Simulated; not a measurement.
# Atomic motion in the optical modes of BaPbO₃

BaPbO₃ in the cubic space group Pm3̄m; a = 4.281 Å. Drawn are three of the zone-centre modes. The arrows give direction and relative size of each atom's displacement. Modes computed with PBEsol by linear response, at the computed lattice constants.

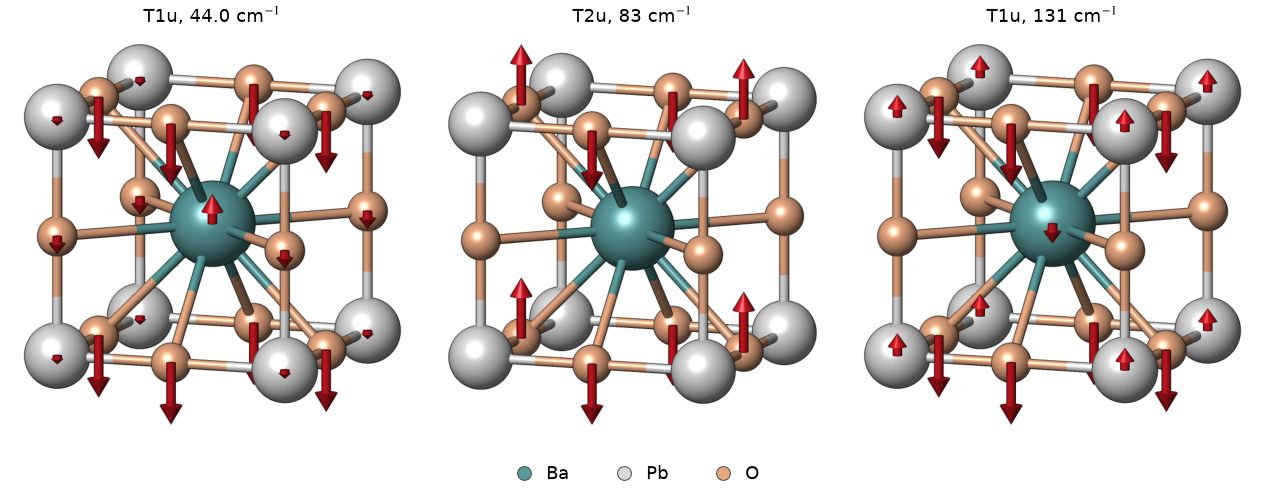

The T1u mode at 44.0 cm⁻¹ is threefold, so the motion can also point elsewhere; in it O has 48 % of the kinetic energy. The T2u mode at 83 cm⁻¹ is threefold, so the motion can also point elsewhere; in it the Ba atom and the Pb atom stay at rest and the O atoms move. The T1u mode at 131 cm⁻¹ is threefold, so the motion can also point elsewhere; in it O has 44 % of the kinetic energy.

Away from the zone centre this structure has imaginary frequencies with PBEsol, so it isn't stable at this level.

The structure is taken as given: this run doesn't tell whether it is the form that the compound takes at room conditions.

Cost of the run (DFPT phonons, PBEsol, BaPbO3, 5 atoms, k-mesh 8×8×8, cutoff 420 eV): 32 s of wall time on 4 threads of Arm Neoverse V2, shared host.
